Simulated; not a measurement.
Run report: BaWO$_{4}$, geometry relaxation (part 1 of 2)

The run: geometry relaxation of BaWO$_{4}$ (12 atoms in the cell). Method and program: DFT PBEsol, scalar-relativistic, plane waves, PAW, no spin polarisation.

The structure derives from a Materials Project entry. It belongs to a series of runs on one base structure; here: cell and atoms relaxed tightly for response. Figures and captions count atoms from 1; the log counts them from 0 in places.

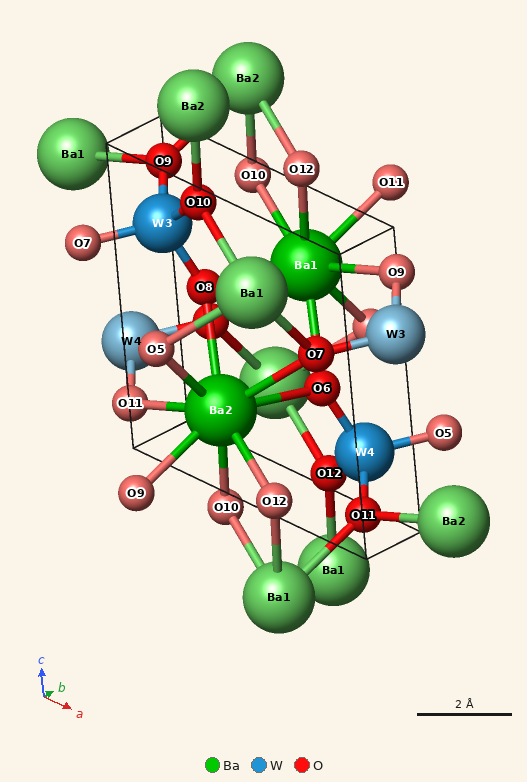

Figure 1. The starting structure (ball-and-stick view of the reduced cell, seen slightly off an axis; neighbours outside the cell are drawn fainter; atoms are numbered from 1 in the order of the input).

Input file
```yaml
crystal:
  lattice:
    - [3.9624254713, -6.2772386986, -0.0253501833]
    - [3.9624254713, 6.2772386986, -0.0253501833]
    - [-3.9356810938, 0.0, 3.9906440693]
  atoms:
    - { symbol: Ba, position: [0.8749895437, 0.1250104563, 0.75] }
    - { symbol: Ba, position: [0.1250104563, 0.8749895437, 0.25] }
    - { symbol: W, position: [0.3750254089, 0.6249745911, 0.75] }
    - { symbol: W, position: [0.6249745911, 0.3750254089, 0.25] }
    - { symbol: O, position: [0.5760687474, 0.1670661632, 0.3528119503] }
    - { symbol: O, position: [0.8329338368, 0.4239312526, 0.1471880497] }
    - { symbol: O, position: [0.4239312526, 0.8329338368, 0.6471880497] }
    - { symbol: O, position: [0.1670661632, 0.5760687474, 0.8528119503] }
    - { symbol: O, position: [0.2232751256, 0.3143063723, 0.3904792125] }
    - { symbol: O, position: [0.6856936277, 0.7767248744, 0.1095207875] }
    - { symbol: O, position: [0.7767248744, 0.6856936277, 0.6095207875] }
    - { symbol: O, position: [0.3143063723, 0.2232751256, 0.8904792125] }
basis:
  ecutwfc: 420
kpoints:
  mp_grid: { grid: [6, 6, 6] }
hamiltonian:
  xc: pbesol
scf:
  occupations: { method: fixed }
output:
  forces: true
  stress: true
  eigenvalues: true
relax:
  adjacent_minimum: "off"
  f_tol: 0.001
  max_steps: 60
  cell: { stress_tol: 0.01 }
```

Launch command:
```bash
dft run input.yaml --threads 4 --pin off --max-ram 12288MiB --backend cpu --events-out ev --progress --plain --runs-dir out
```

Output
```
Engine: dft, aarch64-unknown-linux-gnu
Pseudopotentials: kind: paw
Pseudopotential: Ba, paw, valence charge 10, recommended cutoff 420 eV (normal), Ba.paw
Pseudopotential: W, paw, valence charge 14, recommended cutoff 420 eV (normal), W.paw
Pseudopotential: O, paw, valence charge 6, recommended cutoff 420 eV (normal), O.paw
Functional definition: PBEsol
  exchange = pbesol_x
  correlation = pbesol_c
Crystal: 12 atoms, lattice volume = 197.267 Å³
Basis set: ecut = 420 eV, 3865 PW (Γ), exchange–correlation on 100×100×80 points (8 copies of the dense FFT grid, shifted against one another)
Bands: 60, of which v1, the nominal top of the filled ones, is band 48 counted from 1 (47 counted from 0)
Symmetry: 4 space group operations
Space group: C2/c (ITA 15), of the structure as read, at distance tolerance 5.8e-5 Å
k-points: 68 of 216
Non-local potential: Ba, projectors of the file, l = 0: 3, l = 1: 2, l = 2: 2, l = 3: 2
Non-local potential: W, projectors of the file, l = 0: 3, l = 1: 2, l = 2: 2, l = 3: 1
Non-local potential: O, projectors of the file, l = 0: 2, l = 1: 2, l = 2: 1
PAW form: soft (Blöchl's): semilocal exchange-correlation on the pseudo side does not see the compensation charge
PAW frozen core: Ba, regenerated for the run's functional, and the local potential with it (the file was generated under x = pbe(κ = 0.804, μ = 0.2195149727645171), c = pbe(β = 0.06672455060314922))
PAW frozen core: W, regenerated for the run's functional, and the local potential with it (the file was generated under x = pbe(κ = 0.804, μ = 0.2195149727645171), c = pbe(β = 0.06672455060314922))
PAW frozen core: O, regenerated for the run's functional, and the local potential with it (the file was generated under x = pbe(κ = 0.804, μ = 0.2195149727645171), c = pbe(β = 0.06672455060314922))
PAW one-centre angular grid: Ba, 194 points (default); XC on 64 Gauss nodes
PAW one-centre angular grid: W, 590 points (default); XC on 64 Gauss nodes
PAW one-centre angular grid: O, 110 points (default); XC on 64 Gauss nodes
Initial density: superposition of atomic densities (neutral atoms: chi_scale 0, normalization atom), corrected by the library's trained network
Initial wavefunctions: pseudopotential atomic-orbital guess
Functional: x = pbesol(κ = 0.804, μ = 0.12345679012345678), c = pbesol(β = 0.046)
SCF iter   1: F=—  HF=-36737.078858 eV  |F-HF|=—  |Δ(HF+E_count)|=         —  Δρ=1.41e-2  dr2=3.51e-1  ethr=1.77e-3  ⟨swp⟩=4.8  Hψ=14782  notcnv=0  defer=616
preconditioner: auto → Resta (q_TF=auto, 2.420 Å⁻¹)  ε∞=4.3  [insulator: Δε(μ)=4.530 eV  Ē_g=13.077 eV  n_scr=36 (ndim 8)  ℏωp=23.6 eV  f_vac=0.055  ε∞_Penn≈4.3]
SCF iter   2: F=—  HF=-36737.014084 eV  |F-HF|=—  |Δ(HF+E_count)|=   6.48e-2  Δρ=5.23e-3  dr2=6.08e-2  ethr=3.66e-4  ⟨swp⟩=2.0  Hψ=7326  notcnv=0  defer=616
SCF iter   3: F=—  HF=-36737.002658 eV  |F-HF|=—  |Δ(HF+E_count)|=   1.14e-2  Δρ=1.04e-3  dr2=2.65e-3  ethr=6.33e-5  ⟨swp⟩=2.0  Hψ=6254  notcnv=0  defer=680
SCF iter   4: F=—  HF=-36737.002767 eV  |F-HF|=—  |Δ(HF+E_count)|=   1.09e-4  Δρ=2.81e-4  dr2=1.44e-4  ethr=2.76e-6  ⟨swp⟩=2.6  Hψ=6420  notcnv=0  defer=680
SCF iter   5: F=—  HF=-36737.002871 eV  |F-HF|=—  |Δ(HF+E_count)|=   1.04e-4  Δρ=6.32e-5  dr2=1.01e-5  ethr=1.50e-7  ⟨swp⟩=2.0  Hψ=6379  notcnv=0  defer=610
SCF iter   6: F=—  HF=-36737.002844 eV  |F-HF|=—  |Δ(HF+E_count)|=   2.72e-5  Δρ=1.81e-5  dr2=7.83e-7  ethr=1.05e-8  ⟨swp⟩=2.4  Hψ=6894  notcnv=0  defer=538
SCF iter   7: F=—  HF=-36737.002846 eV  |F-HF|=—  |Δ(HF+E_count)|=   1.90e-6  Δρ=1.72e-5  dr2=5.83e-7  ethr=1.04e-10  ⟨swp⟩=13.9  Hψ=26919  notcnv=0
SCF iter   8: F=-36737.002846 eV  HF=-36737.002846 eV  |F-HF|=1.73e-8  |Δ(HF+E_count)|=   6.31e-8  Δρ=5.07e-6  dr2=5.17e-8  ethr=1.04e-10  ⟨swp⟩=3.0  Hψ=16195  notcnv=0
SCF 1 converged in 8 iterations: F = -36737.002846 eV  dr2 = 5.17e-8
  greatest PAW one-centre occupation: 1.000 electrons in one spin orbital (limit 2), on the W atom at site 3 (counted from 0), in its partial waves of l = 0
relax step   1: F+E_penalty+E_count = -36737.00284609 eV  Δ(F+E_penalty+E_count) = +0.000e0 eV  max|allowed force component| = 1.458e-3 eV/Å  Δτ_max = 0.0000 Å  P = -0.012 GPa  Ω = 197.267 Å³  (8 SCF iters, dr2 threshold 1.00e-7 eV, accepted)
Crystal: 12 atoms, lattice volume = 197.148 Å³
Basis set: ecut = 420 eV, 3861 PW (Γ), exchange–correlation on 100×100×80 points (8 copies of the dense FFT grid, shifted against one another)
Initial density: handed on by an earlier stage of this run
Initial wavefunctions: those handed on with the density
iter 1 solved again at ethr=5.24e-8 eV; its pass at ethr=3.10e-3 eV (dr2=5.03e-5 eV) is discarded
SCF iter   1: F=—  HF=-36737.003270 eV  |F-HF|=—  |Δ(HF+E_count)|=         —  Δρ=1.55e-4  dr2=4.90e-5  ethr=5.24e-8  ⟨swp⟩=2.0  Hψ=14575  notcnv=0  defer=639
preconditioner: auto → Resta (q_TF=auto, 2.420 Å⁻¹)  ε∞=4.2  [insulator: Δε(μ)=4.700 eV  Ē_g=13.145 eV  n_scr=36 (ndim 8)  ℏωp=23.7 eV  f_vac=0.050  ε∞_Penn≈4.2]
SCF iter   2: F=—  HF=-36737.003247 eV  |F-HF|=—  |Δ(HF+E_count)|=   2.29e-5  Δρ=8.24e-5  dr2=9.86e-6  ethr=5.10e-8  ⟨swp⟩=2.0  Hψ=6201  notcnv=0  defer=540
SCF iter   3: F=—  HF=-36737.003238 eV  |F-HF|=—  |Δ(HF+E_count)|=   8.32e-6  Δρ=4.31e-5  dr2=3.47e-6  ethr=1.03e-8  ⟨swp⟩=2.0  Hψ=6194  notcnv=0  defer=540
SCF iter   4: F=—  HF=-36737.003227 eV  |F-HF|=—  |Δ(HF+E_count)|=   1.16e-5  Δρ=8.48e-6  dr2=1.65e-7  ethr=3.61e-9  ⟨swp⟩=2.0  Hψ=5098  notcnv=0  defer=540
SCF iter   5: F=—  HF=-36737.003227 eV  |F-HF|=—  |Δ(HF+E_count)|=   3.27e-8  Δρ=6.91e-6  dr2=9.17e-8  ethr=1.72e-10  ⟨swp⟩=2.0  Hψ=6684  notcnv=0  defer=540
SCF iter   6: F=—  HF=-36737.003227 eV  |F-HF|=—  |Δ(HF+E_count)|=   7.60e-9  Δρ=1.97e-6  dr2=7.43e-9  ethr=9.55e-11  ⟨swp⟩=2.0  Hψ=6064  notcnv=0  defer=540
SCF iter   7: F=-36737.003227 eV  HF=-36737.003227 eV  |F-HF|=6.18e-10  |Δ(HF+E_count)|=   4.87e-9  Δρ=3.69e-7  dr2=3.59e-10  ethr=2.95e-12  ⟨swp⟩=9.8  Hψ=20850  notcnv=0
SCF 2 converged in 7 iterations: F = -36737.003227 eV  dr2 = 3.59e-10
relax step   2: F+E_penalty+E_count = -36737.00322681 eV  Δ(F+E_penalty+E_count) = -3.807e-4 eV  max|allowed force component| = 2.743e-3 eV/Å  Δτ_max = 0.0016 Å  P = +0.023 GPa  Ω = 197.148 Å³  energy of the carried Pulay correction = +3.819e-4 eV  (7 SCF iters, dr2 threshold 2.84e-9 eV, rejected (line search))
Crystal: 12 atoms, lattice volume = 197.223 Å³
iter 1 solved again at ethr=1.77e-8 eV; its pass at ethr=3.10e-3 eV (dr2=1.70e-5 eV) is discarded
SCF iter   1: F=—  HF=-36737.003034 eV  |F-HF|=—  |Δ(HF+E_count)|=         —  Δρ=9.35e-5  dr2=1.71e-5  ethr=1.77e-8  ⟨swp⟩=2.0  Hψ=14484  notcnv=0  defer=540
preconditioner: auto → Resta (q_TF=auto, 2.420 Å⁻¹)  ε∞=4.2  [insulator: Δε(μ)=4.699 eV  Ē_g=13.143 eV  n_scr=36 (ndim 8)  ℏωp=23.6 eV  f_vac=0.050  ε∞_Penn≈4.2]
SCF iter   2: F=—  HF=-36737.003009 eV  |F-HF|=—  |Δ(HF+E_count)|=   2.51e-5  Δρ=4.94e-5  dr2=3.44e-6  ethr=1.77e-8  ⟨swp⟩=2.0  Hψ=5272  notcnv=0  defer=540
SCF iter   3: F=—  HF=-36737.002999 eV  |F-HF|=—  |Δ(HF+E_count)|=   9.47e-6  Δρ=2.61e-5  dr2=1.23e-6  ethr=3.58e-9  ⟨swp⟩=2.0  Hψ=6760  notcnv=0  defer=540
SCF iter   4: F=—  HF=-36737.002999 eV  |F-HF|=—  |Δ(HF+E_count)|=   1.92e-7  Δρ=4.94e-6  dr2=6.40e-8  ethr=1.28e-9  ⟨swp⟩=2.0  Hψ=5112  notcnv=0  defer=540
SCF iter   5: F=—  HF=-36737.002999 eV  |F-HF|=—  |Δ(HF+E_count)|=   1.26e-8  Δρ=4.31e-6  dr2=3.56e-8  ethr=6.66e-11  ⟨swp⟩=2.0  Hψ=6407  notcnv=0  defer=540
SCF iter   6: F=—  HF=-36737.002999 eV  |F-HF|=—  |Δ(HF+E_count)|=   2.96e-9  Δρ=1.29e-6  dr2=3.10e-9  ethr=3.71e-11  ⟨swp⟩=2.0  Hψ=6396  notcnv=0  defer=540
SCF iter   7: F=—  HF=-36737.002999 eV  |F-HF|=—  |Δ(HF+E_count)|=   1.90e-9  Δρ=2.27e-7  dr2=1.37e-10  ethr=3.23e-12  ⟨swp⟩=2.0  Hψ=5713  notcnv=0  defer=540
SCF iter   8: F=—  HF=-36737.002999 eV  |F-HF|=—  |Δ(HF+E_count)|=  2.69e-10  Δρ=5.21e-8  dr2=8.56e-12  ethr=1.00e-12  ⟨swp⟩=2.0  Hψ=4502  notcnv=0  defer=540
SCF iter   9: F=-36737.002999 eV  HF=-36737.002999 eV  |F-HF|=1.46e-11  |Δ(HF+E_count)|=  7.28e-12  Δρ=1.23e-8  dr2=3.69e-13  ethr=1.00e-12  ⟨swp⟩=10.5  Hψ=24370  notcnv=0
SCF 3 converged in 9 iterations: F = -36737.002999 eV  dr2 = 3.69e-13
relax step   3: F+E_penalty+E_count = -36737.00299919 eV  Δ(F+E_penalty+E_count) = -1.531e-4 eV  max|allowed force component| = 3.243e-4 eV/Å  Δτ_max = 0.0008 Å  P = +0.001 GPa  Ω = 197.223 Å³  energy of the carried Pulay correction = +1.417e-4 eV  (9 SCF iters, accepted)
Initial wavefunctions: pseudopotential atomic-orbital guess (no wavefunctions were taken with the density)
iter 1 solved again at ethr=3.44e-8 eV; its pass at ethr=3.10e-3 eV (dr2=3.30e-5 eV) is discarded
SCF iter   1: F=—  HF=-36737.002918 eV  |F-HF|=—  |Δ(HF+E_count)|=         —  Δρ=1.47e-5  dr2=1.03e-8  ethr=3.44e-8  ⟨swp⟩=4.1  Hψ=26620  notcnv=0  defer=680
preconditioner: auto → Resta (q_TF=auto, 2.420 Å⁻¹)  ε∞=4.2  [insulator: Δε(μ)=4.700 eV  Ē_g=13.151 eV  n_scr=36 (ndim 8)  ℏωp=23.6 eV  f_vac=0.050  ε∞_Penn≈4.2]
SCF iter   2: F=—  HF=-36737.002889 eV  |F-HF|=—  |Δ(HF+E_count)|=   2.98e-5  Δρ=7.45e-6  dr2=2.95e-9  ethr=1.08e-11  ⟨swp⟩=3.4  Hψ=9997  notcnv=0  defer=638
SCF iter   3: F=—  HF=-36737.002890 eV  |F-HF|=—  |Δ(HF+E_count)|=   1.36e-6  Δρ=1.44e-6  dr2=3.14e-9  ethr=3.08e-12  ⟨swp⟩=2.0  Hψ=6495  notcnv=0  defer=638
SCF iter   4: F=—  HF=-36737.002890 eV  |F-HF|=—  |Δ(HF+E_count)|=   7.73e-9  Δρ=2.50e-7  dr2=6.59e-11  ethr=3.08e-12  ⟨swp⟩=2.0  Hψ=5034  notcnv=0  defer=638
SCF iter   5: F=-36737.002890 eV  HF=-36737.002890 eV  |F-HF|=1.46e-11  |Δ(HF+E_count)|=  3.35e-10  Δρ=5.44e-8  dr2=3.11e-12  ethr=1.00e-12  ⟨swp⟩=14.4  Hψ=30630  notcnv=0
SCF 4 converged in 5 iterations: F = -36737.002890 eV  dr2 = 3.11e-12
relax step   4: F+E_penalty+E_count = -36737.00288992 eV  Δ(F+E_penalty+E_count) = +1.093e-4 eV  max|allowed force component| = 3.220e-4 eV/Å  Δτ_max = 0.0000 Å  P = -0.001 GPa  Ω = 197.223 Å³  stress off target by 6.98e-3 GPa  SCF on the basis re-selected at this cell (its energy is not comparable with the rows above)  (5 SCF iters)
```

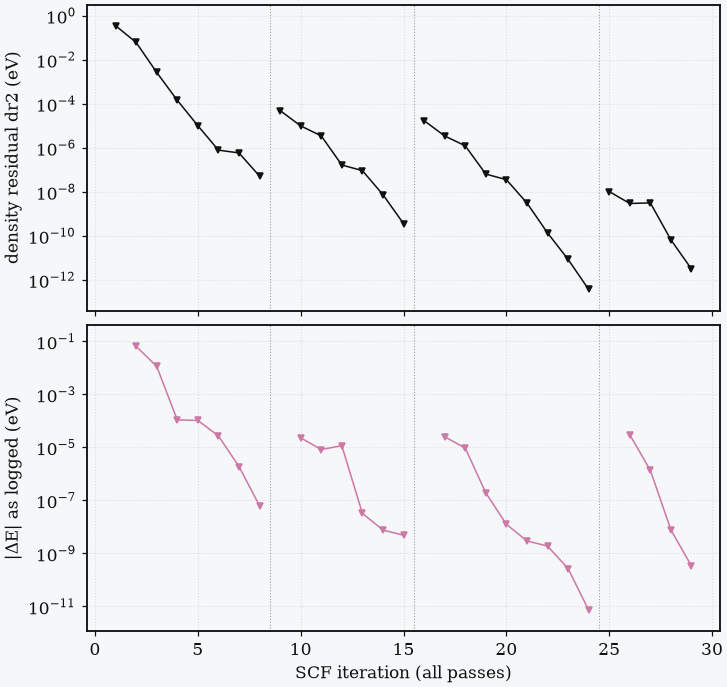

Figure 2. Convergence of the self-consistent field: density residual dr2 and size of the energy change against the SCF iteration. The dotted lines part the SCF passes of the relaxation: geometry steps, rejected trials and re-solves on a re-selected basis. The passes take 8, 7, 9 and 5 iterations.

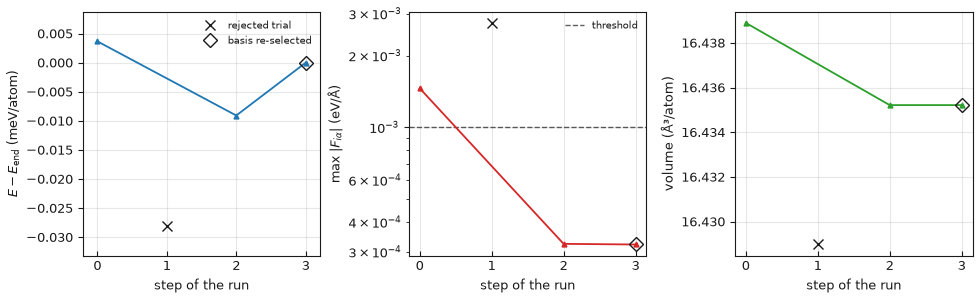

Figure 3. Progress of the relaxation, step by step (the first geometry is step 0 here and step 1 in the log). After 2 geometry steps the energy has fallen by next to nothing (0.0 meV per atom). The largest force component goes from 0.0015 to 0.00032 eV/Å. The pressure goes from −0.01 to 0.00 GPa. The line search rejected the trial step at point 1 (counted from 0) and went back. No atom moves by more than 0.005 Å relative to the cell. A last SCF at the same geometry on a re-selected plane-wave basis shifts the energy by +0.0 meV per atom.

Run time: the PBEsol cell relaxation behind this (12 atoms in its input) took 66 s on 4 threads of Arm Neoverse V1, with a peak memory of 1 GiB. The host was shared with other jobs. The program was a development build.
